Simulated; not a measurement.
# Vibrational modes of InAgTe₂

InAgTe₂ in the tetragonal space group I4̄2d, with a = 6.467 Å and c = 12.633 Å. Drawn are three of the zone-centre modes. The arrows give direction and relative size of each atom's displacement. Modes computed with PBEsol by linear response (a plane-wave cutoff of 420 eV and 8 × 8 × 8 k-points).

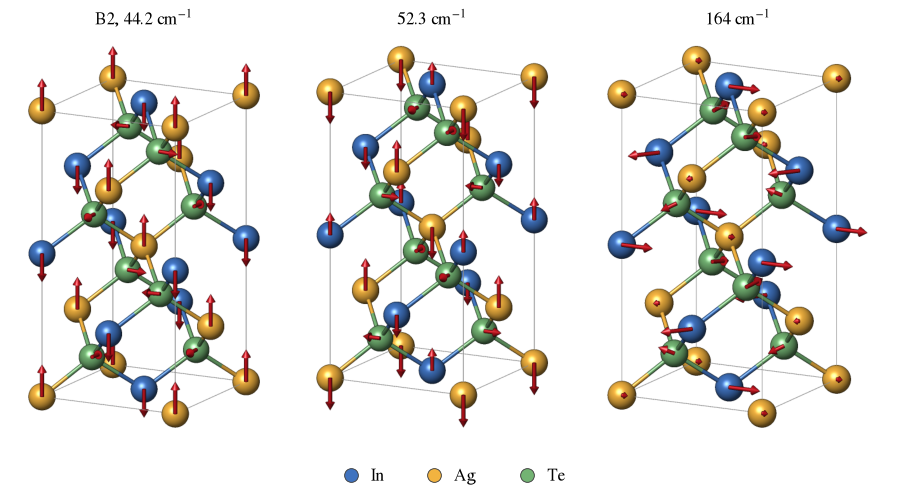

The B2 mode at 44.2 cm⁻¹: Ag has 36 % of the kinetic energy. The mode at 52.3 cm⁻¹: Ag has 43 % of the kinetic energy. The mode at 164 cm⁻¹ is twofold, so the motion can also point elsewhere; in it In has 51 % of the kinetic energy.

Cost of the run (DFPT phonons, PBEsol, InAgTe2, 8 atoms, k-mesh 8×8×8, cutoff 420 eV): 14 s of wall time on 1 × NVIDIA GB200 (shared by up to 2 runs) with 16 threads of Arm Neoverse V2, shared host.
